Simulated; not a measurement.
**Run report: NbAs$_{2}$, single-point calculation**

NbAs$_{2}$ (C2/m, 6 atoms in the cell), computed with DFT PBEsol, scalar-relativistic, plane waves, PAW, no spin polarisation.

The structure derives from an entry of the Crystallography Open Database. It belongs to a series of runs on one base structure; here: smearing: methfessel_paxton 0.02 eV. Figures and captions count atoms from 1; the log counts them from 0 in places.

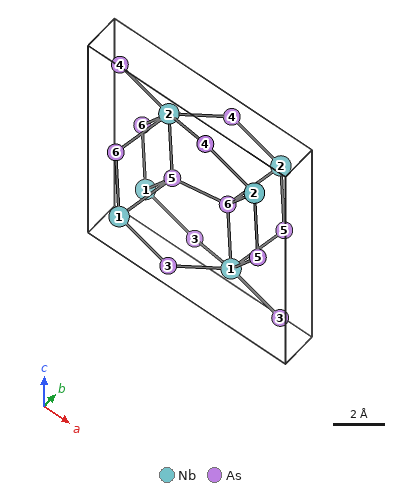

Fig. 1: The input geometry (ball-and-stick view of the cell 2 times as large as that of the calculation, set on its symmetry axes, seen slightly off an axis; atoms are numbered from 1 in the order of the input). An atom can appear more than once, as a periodic image.

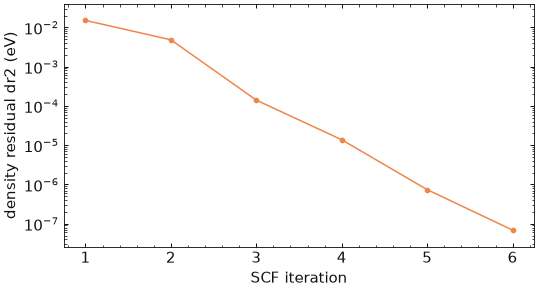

Fig. 2: Convergence of the self-consistent field: density residual dr2 against the SCF iteration. The residual falls at every step.

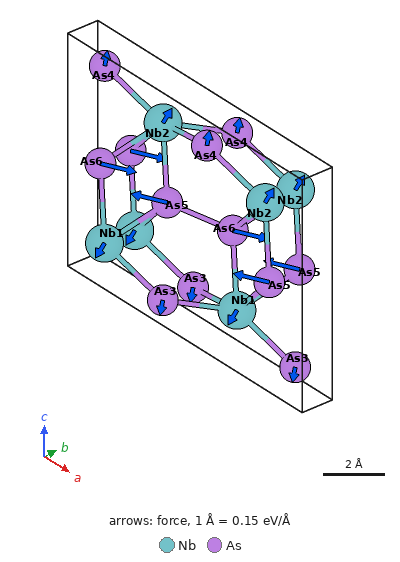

Fig. 3: Forces on the atoms as blue arrows (ball-and-stick view of the cell 2 times as large as that of the calculation, set on its symmetry axes, seen slightly off an axis; atoms are numbered from 1 in the order of the input). The largest act on As5, As6 (0.20 eV/Å); Nb1, Nb2 (0.09 eV/Å); As3, As4 (0.08 eV/Å). The geometry is not a stationary point of this energy.

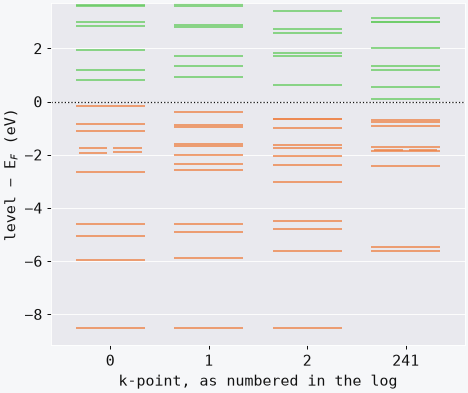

Fig. 4: Kohn–Sham levels near the Fermi level (dotted) at the few k-points that the log prints; levels within 0.02 eV of each other stand side by side. The system is metallic on the full mesh.

The input that produced these results follows, with the program's output.

Input file
```yaml
crystal:
  lattice:
    - [4.684, -1.698, 0.0]
    - [4.684, 1.698, 0.0]
    - [-3.83093, 0.0, 6.79326]
  atoms:
    - { symbol: Nb, position: [0.1574, 0.1574, 0.1965] }
    - { symbol: Nb, position: [0.8426, 0.8426, 0.8035] }
    - { symbol: As, position: [0.4059, 0.4059, 0.1084] }
    - { symbol: As, position: [0.5941, 0.5941, 0.8916] }
    - { symbol: As, position: [0.86, 0.86, 0.472] }
    - { symbol: As, position: [0.14, 0.14, 0.528] }
basis:
  ecutwfc: 420
kpoints:
  mp_grid: { grid: [12, 12, 6] }
hamiltonian:
  xc: pbesol
scf:
  occupations: { method: methfessel_paxton, width: 0.02 }
output:
  forces: true
  stress: true
  eigenvalues: true
```

Run as:
```bash
dft run input.yaml --threads 1 --pin off --max-ram 2560MiB --backend cpu --events-out ev --progress --plain --runs-dir out
```

Log
```
Engine: dft, x86_64-unknown-linux-gnu
Pseudopotentials: kind: paw
Pseudopotential: Nb, paw, valence charge 13, recommended cutoff 420 eV (normal), Nb.paw
Pseudopotential: As, paw, valence charge 15, recommended cutoff 420 eV (normal), As.paw
Functional definition: PBEsol
  exchange = pbesol_x
  correlation = pbesol_c
Crystal: 6 atoms, lattice volume = 108.059 Å³
Basis set: ecut = 420 eV, 2131 PW (Γ), exchange–correlation on 72×72×108 points (8 copies of the dense FFT grid, shifted against one another)
Bands: 52, of which v1, the nominal top of the filled ones, is band 43 counted from 1 (42 counted from 0)
Symmetry: 4 space group operations
Space group: C2/m (ITA 12), of the structure as read, at distance tolerance 4.8e-5 Å
k-points: 242 of 864
Non-local potential: Nb, projectors of the file, l = 0: 3, l = 1: 2, l = 2: 2, l = 3: 1
Non-local potential: As, projectors of the file, l = 0: 2, l = 1: 2, l = 2: 3, l = 3: 1
PAW form: soft (Blöchl's): semilocal exchange-correlation on the pseudo side does not see the compensation charge
PAW frozen core: Nb, regenerated for the run's functional, and the local potential with it (the file was generated under x = pbe(κ = 0.804, μ = 0.2195149727645171), c = pbe(β = 0.06672455060314922))
PAW frozen core: As, regenerated for the run's functional, and the local potential with it (the file was generated under x = pbe(κ = 0.804, μ = 0.2195149727645171), c = pbe(β = 0.06672455060314922))
PAW one-centre angular grid: Nb, 590 points (default); XC on 64 Gauss nodes
PAW one-centre angular grid: As, 590 points (default); XC on 64 Gauss nodes
Initial density: superposition of atomic densities (neutral atoms: chi_scale 0, normalization atom), corrected by the library's trained network
Initial wavefunctions: pseudopotential atomic-orbital guess
Functional: x = pbesol(κ = 0.804, μ = 0.12345679012345678), c = pbesol(β = 0.046)
SCF iter   1: F=—  HF=-28246.536777 eV  |F-HF|=—  |Δ(HF+E_count)|=         —  Δρ=5.19e-3  dr2=1.50e-2  ethr=1.77e-3  ⟨swp⟩=6.1  Hψ=46439  notcnv=0  defer=3
preconditioner: auto → Resta (q_TF=auto, 2.626 Å⁻¹)  ε∞=7.4  [insulator: Δε(μ)=0.019 eV  Ē_g=7.705 eV  σ=0.020 eV  W_gap=0.71  n_scr=30 (ndim 8)  ℏωp=19.6 eV  f_vac=0.000  D(μ)=0.74/eV (n_scr^D=2)  ε∞_Penn≈7.4]
SCF iter   2: F=—  HF=-28246.535794 eV  |F-HF|=—  |Δ(HF+E_count)|=   9.83e-4  S|Δr|=    0.00e0  Δρ=2.94e-3  dr2=4.81e-3  ethr=1.75e-5  ⟨swp⟩=3.0  Hψ=25805  notcnv=0  defer=733
SCF iter   3: F=—  HF=-28246.536437 eV  |F-HF|=—  |Δ(HF+E_count)|=   6.43e-4  S|Δr|=    0.00e0  Δρ=4.35e-4  dr2=1.40e-4  ethr=5.59e-6  ⟨swp⟩=2.0  Hψ=15825  notcnv=0  defer=491
automatic band count: iteration 3 solves 51 bands in place of 52: the levels show a gap, and the empty bands left out lie too high to hold charge; the band table lists the bands solved (type scf.n_extra_bands for more)
SCF iter   4: F=—  HF=-28246.536419 eV  |F-HF|=—  |Δ(HF+E_count)|=   1.84e-5  S|Δr|=    0.00e0  Δρ=1.24e-4  dr2=1.37e-5  ethr=1.63e-7  ⟨swp⟩=2.0  Hψ=21769  notcnv=0  defer=491
SCF iter   5: F=—  HF=-28246.536520 eV  |F-HF|=—  |Δ(HF+E_count)|=   1.02e-4  S|Δr|=    0.00e0  Δρ=2.47e-5  dr2=7.37e-7  ethr=1.59e-8  ⟨swp⟩=2.0  Hψ=21769  notcnv=0  defer=491
SCF iter   6: F=-28246.536520 eV  HF=-28246.536520 eV  |F-HF|=6.82e-8  |Δ(HF+E_count)|=   2.68e-7  S|Δr|=    0.00e0  Δρ=7.00e-6  dr2=6.87e-8  ethr=1.16e-10  ⟨swp⟩=7.9  Hψ=50776  notcnv=0
SCF 1 converged in 6 iterations: F = -28246.536520 eV  dr2 = 6.87e-8
  greatest PAW one-centre occupation: 0.999 electrons in one spin orbital (limit 2), on the As atom at site 5 (counted from 0), in its partial waves of l = 2
SCF converged after 6 iterations
Stability not checked: this state was not tested for a lower state beside it, because cold or Methfessel-Paxton smearing, or corrected tetrahedra, fill the levels in a way that the test cannot read (fill_not_monotonic; see scf.lower_state_search)
Free energy (F): -28246.536520 eV
Harris-Foulkes:  -28246.536520 eV  (|F-HF|=6.82e-8)
Internal energy: -28246.536532 eV  (E = F + TS)
E sigma→0 (E₀):  -28246.536523 eV
Entropy (-TS):   0.000012 eV (0.002 meV/atom)
Fermi energy:    14.491100 eV
--- Per-component energies (eV) ---
  E_band       = -908.913553
  E_kinetic    = 1204.982985
  E_local      = -7369.846890  (includes V_loc(G=0)·N_el)
  E_nonlocal   = -2429.398428
  E_hartree    = 3863.567862
  E_xc         = -666.497100
  E_vxc        = -745.862320  (∫ρ·V_xc dr)
  E_paw        = -13209.256136  (= ΣΔE_a)
  E_vpaw       = 704.073701  (= ΣTr[D̂ρ^β])
  E_aug_tail   = 0.000045  (compensation charges beyond the density's cutoff)
  E_ewald      = -9644.332003
  E_core_change = 4.243133  (= ΣΔE_core)
  E_smearing   = 0.000012  (= −TS)
  E_closure    = -0.000000  (closes the sum)
  Σ components = -28246.536520   (vs F -28246.536520, Δ=0.00e0)
--- Forces (eV/Å), atoms counted from 1 ---
  atom   1  Nb    -0.00324795     0.00000000    -0.09274537
  atom   2  Nb     0.00324795     0.00000000     0.09274537
  atom   3  As     0.02673007     0.00000000    -0.07801897
  atom   4  As    -0.02673007     0.00000000     0.07801897
  atom   5  As    -0.18635158     0.00000000    -0.06173461
  atom   6  As     0.18635158     0.00000000     0.06173461
  max |Σ_I F_I| component: 0.00e0 eV/Å
--- Stress (GPa, compression-positive) ---
       -1.904730      -0.000000      -0.100841
       -0.000000      -2.941598      -0.000000
       -0.100840      -0.000000      -2.271841
  P = ⅓ Tr σ = -2.3727 GPa (-23.727 kbar)
--- Band table (eV; the first three rows and the last of 242) ---
  k-point 0: bands = ["-40.3517", "-40.3232", "-21.1264", "-21.0658", "-21.0600", "-21.0442", "-21.0158", "-20.9842", "-20.9709", "-20.9706", "-20.9641", "-20.9401", "-20.8309", "-20.8191", "-20.8155", "-20.8141", "-20.7978", "-20.7893", "-20.7883", "-20.7873", "-20.7812", "-20.7668", "-16.6311", "-16.5140", "-16.4849", "-16.3960", "-16.3671", "-16.3062", "0.7100", "2.6441", "4.3469", "5.9702", "8.5451", "9.4255", "9.8928", "11.8539", "12.5726", "12.5754", "12.7296", "12.7492", "13.4003", "13.6441", "14.3138", "15.2868", "15.6875", "16.4403", "17.3203", "17.4686", "18.0752", "18.1280", "19.1370"]
  k-point 1: bands = ["-40.3516", "-40.3233", "-21.1264", "-21.0658", "-21.0600", "-21.0442", "-21.0158", "-20.9842", "-20.9709", "-20.9706", "-20.9641", "-20.9400", "-20.8308", "-20.8191", "-20.8155", "-20.8141", "-20.7978", "-20.7893", "-20.7884", "-20.7873", "-20.7812", "-20.7669", "-16.6266", "-16.5164", "-16.4842", "-16.3967", "-16.3664", "-16.3092", "0.7837", "2.4539", "4.4457", "5.9749", "8.6190", "9.5814", "9.8683", "11.9053", "12.1406", "12.4732", "12.8001", "12.8888", "13.5416", "13.6049", "14.0813", "15.4194", "15.8336", "16.1917", "17.2847", "17.3545", "18.0997", "18.1738", "19.1594"]
  k-point 2: bands = ["-40.3515", "-40.3235", "-21.1264", "-21.0658", "-21.0600", "-21.0443", "-21.0158", "-20.9842", "-20.9709", "-20.9707", "-20.9641", "-20.9400", "-20.8308", "-20.8190", "-20.8155", "-20.8140", "-20.7978", "-20.7893", "-20.7884", "-20.7872", "-20.7812", "-20.7669", "-16.6168", "-16.5218", "-16.4827", "-16.3980", "-16.3651", "-16.3155", "0.9791", "2.0684", "4.5962", "5.9814", "8.8588", "9.6942", "10.0157", "11.4730", "12.1073", "12.4287", "12.7302", "12.8629", "13.4980", "13.8156", "13.8425", "15.1134", "16.2058", "16.3016", "17.0606", "17.2004", "17.9036", "18.2225", "19.2403"]
  k-point 241: bands = ["-40.3513", "-40.3233", "-21.1343", "-21.1004", "-21.0343", "-21.0245", "-21.0050", "-20.9985", "-20.9750", "-20.9670", "-20.9535", "-20.9483", "-20.8278", "-20.8207", "-20.8168", "-20.8135", "-20.7976", "-20.7913", "-20.7898", "-20.7884", "-20.7771", "-20.7666", "-16.6289", "-16.5382", "-16.4794", "-16.3997", "-16.3675", "-16.3075", "2.3205", "2.4011", "3.5735", "3.8438", "8.8701", "9.0140", "12.0666", "12.6344", "12.6773", "12.6792", "12.7711", "13.5634", "13.7255", "13.8046", "14.5931", "15.0329", "15.6916", "15.8263", "16.4859", "17.4662", "17.4870", "17.6297", "18.2462"]
```

Results in brief

| quantity | value |
| --- | --- |
| outcome | converged |
| space group (tolerance 0.01 Å) | C2/m (12) |
| electrons treated | 86 |
| free energy | −28246.5365 eV |
| Fermi energy | 14.491 eV |
| gap on the k-point mesh | none (metallic) |
| pressure | −2.37 GPa |
| largest force (length of the vector) | 0.196 eV/Å |
| hardware | 1 thread of Intel Xeon @ 2.90GHz (Ice Lake), 192 GiB of memory available, shared host |
| wall time | 54 s |
| peak memory | 1.1 GiB |
